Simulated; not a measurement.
**The cluster Mg2H2O3: one molecule under many settings**

Aim: run the cluster Mg2H2O3 under a spread of inputs, and see what each costs and gives.

Computed with an electronic-structure code, Gaussian basis. Level: the settings change from run to run.

## (1) The molecule

The structure was relaxed beforehand with r2SCAN-D4/def2-SVP.

7 atoms, charge 0, spin multiplicity 1.

Atoms are counted from 1 here; the program's logs count them from 0.

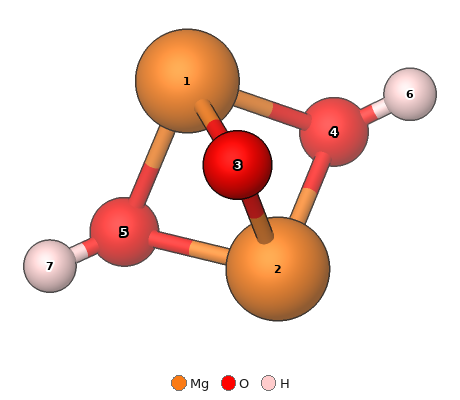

The structure; magnesium orange, oxygen red, hydrogen pink; atoms are numbered from 1 in the order of the file.

## (2) B2PLYP/6-31G

Set apart from the defaults: atoms shaken by 0.03 Å, a grid of angular degree 11.

The input, in.yaml:

```yaml
crystal:
  periodic: [false, false, false]
  atoms:
    - {symbol: Mg, position_ang: [0.423852, 0.674795, -0.849325]}
    - {symbol: Mg, position_ang: [0.147469, -0.818517, 0.913080]}
    - {symbol: O, position_ang: [1.783078, -0.280520, 0.103570]}
    - {symbol: O, position_ang: [-0.784969, -0.903908, -0.868607]}
    - {symbol: O, position_ang: [-0.644446, 1.063273, 0.810322]}
    - {symbol: H, position_ang: [-0.630607, -1.618089, -1.497940]}
    - {symbol: H, position_ang: [-0.330668, 1.723615, 1.491289]}
basis:
  gaussian: {orbitals: 6-31G, final_grid: {core_spheres: 5, valence_spheres: 4, degree: 11}}
hamiltonian: {xc: {name: B2PLYP}}
scf: {omitted_lower_state_checks: [starts]}
output: {forces: true}
```

Command:

```
> dft run in.yaml --threads 4 --pin off --events-out ev --progress --plain --max-ram 3916MiB
```

The log of the run (excerpt; [...] marks lines left out):

```text
Functional definition: B2PLYP
  name "B2PLYP"
  cite "Grimme, J. Chem. Phys. 124, 034108 (2006) doi:10.1063/1.2148954"
  cite "Becke, Phys. Rev. A 38, 3098 (1988) doi:10.1103/PhysRevA.38.3098"
  cite "Lee, Yang & Parr, Phys. Rev. B 37, 785 (1988) doi:10.1103/PhysRevB.37.785"
[...]
561 factors; integrals over basis functions are off by at most 2.3e-4 eV
[...]
mean field -17045.58467312 eV, -626.4136828247 hartree, gradient 1.9e-6 eV, S^2 0.000000; 0 other end points of the search recorded, 0 dependent functions left out
5 core orbitals not correlated: weight in the atoms' cores, before any rotation towards them, 1.000 or more for the frozen orbitals, at most 0.000 for the correlated occupied ones
reference -17045.58484347 eV, -626.4136890851 hartree; 20, 20 occupied and 32, 32 virtual orbitals, 561 factors
second order -15.69760441 eV of doubles, -0.00000000 eV of singles
[...]
Total energy: -17049.82319666 eV, -626.5694456920 hartree
Atom 0 at     0.423852     0.674795    -0.849325 Å, force    -0.167946     0.524130    -0.329396 eV/Å
Atom 1 at     0.147469    -0.818517     0.913080 Å, force    -0.497990    -0.216511     0.321099 eV/Å
Atom 2 at     1.783078    -0.280520     0.103570 Å, force     0.388105     0.029672     0.032289 eV/Å
Atom 3 at    -0.784969    -0.903908    -0.868607 Å, force     0.149153     0.019591     0.031979 eV/Å
Atom 4 at    -0.644446     1.063273     0.810322 Å, force     0.761992     0.585676     0.977849 eV/Å
Atom 5 at    -0.630607    -1.618089    -1.497940 Å, force    -0.152655    -0.391231    -0.253432 eV/Å
Atom 6 at    -0.330668     1.723615     1.491289 Å, force    -0.480659    -0.551328    -0.780387 eV/Å
Dipole moment:    -0.395568     0.034970    -0.020342 e Å
Checks for a lower state left out: starts
```

It took 0.65 s on 4 threads of AMD EPYC 9B14, shared host.

Largest force 1.371 eV/Å, dipole 1.91 D.

## (3) BLYP/ANO-RCC-VTZP

Set apart from the defaults: relativity set to scalar.

The input, in.yaml:

```yaml
crystal:
  periodic: [false, false, false]
  atoms:
    - {symbol: Mg, position_ang: [0.471126, 0.718667, -0.844842]}
    - {symbol: Mg, position_ang: [0.127830, -0.805871, 0.886868]}
    - {symbol: O, position_ang: [1.774386, -0.257628, 0.125021]}
    - {symbol: O, position_ang: [-0.793333, -0.861693, -0.915942]}
    - {symbol: O, position_ang: [-0.634066, 1.069415, 0.815664]}
    - {symbol: H, position_ang: [-0.611089, -1.590605, -1.521482]}
    - {symbol: H, position_ang: [-0.334854, 1.727705, 1.454714]}
basis:
  gaussian: {orbitals: ANO-RCC-VTZP}
hamiltonian: {xc: {name: BLYP}, pseudopotentials: {relativity: scalar}}
output: {forces: true}
```

The command is unchanged.

The log of the run (excerpt; [...] marks lines left out):

```text
Functional definition: BLYP
  name "BLYP"
  cite "Becke, Phys. Rev. A 38, 3098 (1988) doi:10.1103/PhysRevA.38.3098"
  cite "Lee, Yang & Parr, Phys. Rev. B 37, 785 (1988) doi:10.1103/PhysRevB.37.785"
[...]
1478 factors; their error is unknown
[...]
mean field -17090.24639676 eV, -628.0549708957 hartree, gradient 3.7e-5 eV, S^2 0.000000; 2 other end points of the search recorded, 0 dependent functions left out
[...]
reference -17090.24678443 eV, -628.0549851425 hartree; 25, 25 occupied and 161, 161 virtual orbitals, 1478 factors
Total energy: -17090.24678443 eV, -628.0549851425 hartree
Relativity: scalar
Atom 0 at     0.471126     0.718667    -0.844842 Å, force     0.084605     0.032226    -0.043502 eV/Å
Atom 1 at     0.127830    -0.805871     0.886868 Å, force     0.064691    -0.053490     0.053834 eV/Å
Atom 2 at     1.774386    -0.257628     0.125021 Å, force     0.236577    -0.035077     0.015921 eV/Å
Atom 3 at    -0.793333    -0.861693    -0.915942 Å, force    -0.206020    -0.011679    -0.050803 eV/Å
Atom 4 at    -0.634066     1.069415     0.815664 Å, force    -0.199494     0.070378     0.023096 eV/Å
Atom 5 at    -0.611089    -1.590605    -1.521482 Å, force     0.000918    -0.113157    -0.099496 eV/Å
Atom 6 at    -0.334854     1.727705     1.454714 Å, force     0.018722     0.110800     0.100950 eV/Å
Dipole moment:    -0.436554     0.062589    -0.031344 e Å
```

Run time: 3.7 s. Hardware: 4 threads of AMD EPYC 9B14, shared host.

Largest force 0.240 eV/Å, dipole 2.12 D.

## (4) B97M-V/cc-pVTZ

Options: multiplicity 3, atoms shaken by 0.08 Å.

The input, in.yaml:

```yaml
crystal:
  periodic: [false, false, false]
  atoms:
    - {symbol: Mg, position_ang: [0.445323, 0.614770, -0.798611]}
    - {symbol: Mg, position_ang: [0.037787, -0.785333, 0.720581]}
    - {symbol: O, position_ang: [1.660568, -0.213207, 0.071712]}
    - {symbol: O, position_ang: [-0.696624, -0.876310, -0.768449]}
    - {symbol: O, position_ang: [-0.680137, 1.114539, 0.815879]}
    - {symbol: H, position_ang: [-0.549164, -1.562942, -1.418791]}
    - {symbol: H, position_ang: [-0.387411, 1.652371, 1.496009]}
basis:
  gaussian: {orbitals: cc-pVTZ}
magnetization: {spin_polarized: true, initial_magnetization: 2}
hamiltonian: {xc: {name: B97M-V}}
scf: {omitted_lower_state_checks: [starts]}
output: {forces: true}
```

Same command.

The log of the run (excerpt; [...] marks lines left out):

```text
Functional definition: B97M-V
  name "B97M-V"
  cite "Mardirossian & Head-Gordon, J. Chem. Phys. 142, 074111 (2015) doi:10.1063/1.4907719"
  cite "Becke, J. Chem. Phys. 107, 8554 (1997) doi:10.1063/1.475007"
  cite "Vydrov & Van Voorhis, J. Chem. Phys. 133, 244103 (2010) doi:10.1063/1.3521275"
  # Of w^i u^j: cxij and so on, Table III.
[...]
  gx(w, u) = cx00 + cx01*u + cx02*u^2 + (cx10 + cx11*u)*w
  gss(w, u) = css00 + css02*u^2 + css10*w + (css32*w^3 + css42*w^4)*u^2
  gos(w, u) = cos00 + cos01*u + cos03*u^3 + cos10*w + cos32*w^3*u^2
[...]
      + integral(e_c_pw_mod_opposite_spin*gos(b97_w_opposite, b97_u_opposite)) + vv10(b, c)
[...]
1169 factors; their error is unknown
[...]
mean field -17061.06905299 eV, -626.9827232894 hartree, gradient 1.8e-5 eV, S^2 2.004599; 0 other end points of the search recorded, 0 dependent functions left out
[...]
reference -17061.06913760 eV, -626.9827263986 hartree; 26, 24 occupied and 160, 162 virtual orbitals, 1169 factors
Total energy: -17061.06913760 eV, -626.9827263986 hartree
Atom 0 at     0.445323     0.614770    -0.798611 Å, force    -2.651962     5.743866    -4.537698 eV/Å
Atom 1 at     0.037787    -0.785333     0.720581 Å, force    -0.277063    -1.896023     8.289338 eV/Å
Atom 2 at     1.660568    -0.213207     0.071712 Å, force     4.487553    -1.623798     1.900277 eV/Å
Atom 3 at    -0.696624    -0.876310    -0.768449 Å, force    -2.255965    -1.628845    -5.253434 eV/Å
Atom 4 at    -0.680137     1.114539     0.815879 Å, force     0.382864    -2.334126    -2.170072 eV/Å
Atom 5 at    -0.549164    -1.562942    -1.418791 Å, force    -0.394578     0.097427    -0.058265 eV/Å
Atom 6 at    -0.387411     1.652371     1.496009 Å, force     0.709149     1.641499     1.829854 eV/Å
Dipole moment:     0.041563    -0.156847    -0.038096 e Å
Checks for a lower state left out: starts
```

It took 9 s on 4 threads of AMD EPYC 9B14, shared host.

Largest force 8.508 eV/Å, dipole 0.80 D, ⟨S²⟩ 2.005.

## (5) All runs side by side

```csv
level,charge,multiplicity,geometry,functions,energy (eV),time
B2PLYP/6-31G,0,1,shaken,57,-17049.823,0.65 s
BLYP/ANO-RCC-VTZP,0,1,relaxed,186,-17090.247,3.7 s
B97M-V/cc-pVTZ,0,3,shaken,186,-17061.069,9 s
```

## (6) Outcome

```
quantity                 value
    runs                     3
quickest  B2PLYP/6-31G, 0.65 s
 slowest   B97M-V/cc-pVTZ, 9 s
```

The runs differ in state or geometry as well as level, so their energies can't be set against each other. B97M-V/cc-pVTZ took 14 times as long as B2PLYP/6-31G. The jobs differ in tasks and options as well as level. At the r2SCAN-D4/def2-SVP geometry and in the same state, runs without warnings or point charges leave forces up to 0.24 eV/Å (BLYP/ANO-RCC-VTZP), against 1.4 eV/Å where the atoms were moved.
